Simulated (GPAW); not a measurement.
# What local fields do to SrCl₂

SrCl₂, cubic, space group Fm3̄m (No. 225); a = 6.977 Å. The response was computed with PBE in GPAW, in the random-phase approximation with local fields, on a mesh of 9 × 9 × 9 k-points, with Lorentzian lines of 0.30 eV full width, widened afterwards by a Gaussian of 0.42 eV to dampen the ripples of the k-mesh.

An outer field makes the electrons answer unevenly within the cell, and that unevenness acts back on them. Leaving it out gives the dashed curve.

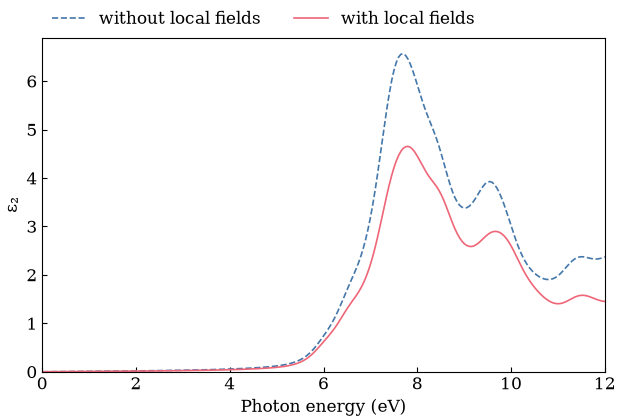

Local fields take the electrons' dielectric constant ε∞ from 3.20 to 2.72, a change of −15.0 %. Over the range shown they shrink the area under ε₂ by 25 %. The tallest peak of ε₂ stays near 7.8 eV while its height goes from 6.56 to 4.65.

Small bumps, above all near the onset, can be left over from the k-mesh. No excitons are included, and in a crystal with so wide a gap they dominate the measured onset. The smallest gap of all, 5.35 eV on the mesh, is indirect; the weak absorption that sets in there needs phonons and is missing here. PBE as a rule gives too small gaps, so direct absorption probably starts at a higher energy in the real crystal.

Measured cost of this study's runs, whether or not they are used above (GPAW, PBE, SrCl2, 3 atoms, cutoff 500 eV), all on 1 thread of Arm Neoverse V1, shared host:

| run | k-mesh | local-field cutoff | wall time |
| --- | --- | --- | --- |
| SCF | 6×6×6 | – | 11 s |
| states at fixed density | 9×9×9 | – | 4.2 min |
| dielectric function | 9×9×9 | 60 eV | 37 s |

Each time is that of one step. Some steps read the files of earlier runs, which need not all be listed here.
